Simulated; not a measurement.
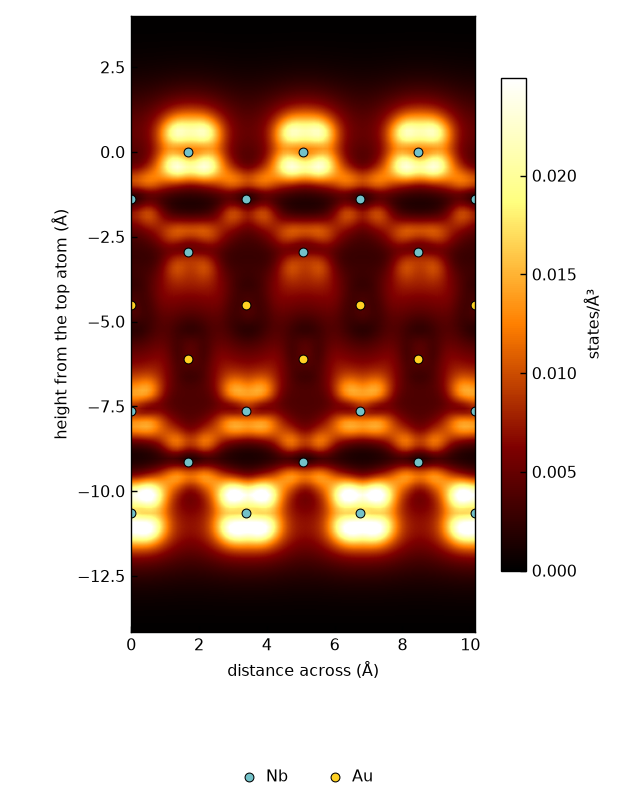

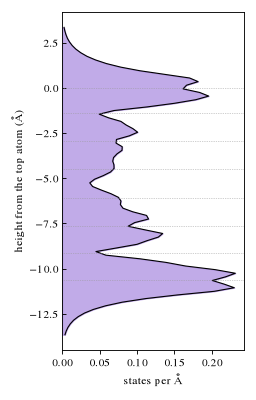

Density of all states between +0.25 and +0.50 eV (zero: the Fermi level) of Nb3Au2(001) (I4/mmm bulk, 8 atomic planes (those closer than 0.6 Å count as one), 11 Å, Nb-terminated, slab composition Nb3Au): side view, averaged along the second cell vector, and the full density summed over planes, the part near the nuclei included (dotted lines mark the atomic planes).

The first picture shows the smooth PAW orbitals' density alone, which lacks about 13 % of these states' charge, near the nuclei; the shares below count all of it.

Method: DFT PBE, scalar-relativistic, plane waves, PAW. Cutoff 420 eV, 15 × 15 k-points, Gaussian smearing 0.1 eV, dipole correction. The slab is a cut without reconstruction beyond its cell, at the source's lattice constants, with its lower half held fixed and the rest relaxed. No spin polarisation. Spin–orbit coupling is left out; with Au it can shift levels and gaps. The run warns that the functional's potential is rough in the thin density of the vacuum, where the tip is; weak contrasts and barriers may feel it.

**Where in the slab do these states sit?**

The window holds 1.5 states per cell. Shares by plane (space cut midway between planes), top to bottom: Nb 23 %, Nb 8 %, Nb 8 %, Au 6 %, Au 7 %, Nb 11 %, Nb 10 %, Nb 27 %; the outer planes' shares include the vacuum, and density in a gap between layers is shared out between the planes on either side. The outer planes of both faces hold more than their share.

Cost: of two timed runs behind this (inputs of 8 atoms), the shorter took 3.4 min of wall time and the longer 4 min, on one thread of Arm Neoverse V1. For example: PBE relaxation, 3.4 min. Launch command: `dft run input.yaml --threads 1 --pin off --max-ram 2211MiB --backend cpu --events-out ev --progress --plain --runs-dir out`. The hosts were shared, and the program was a development build.
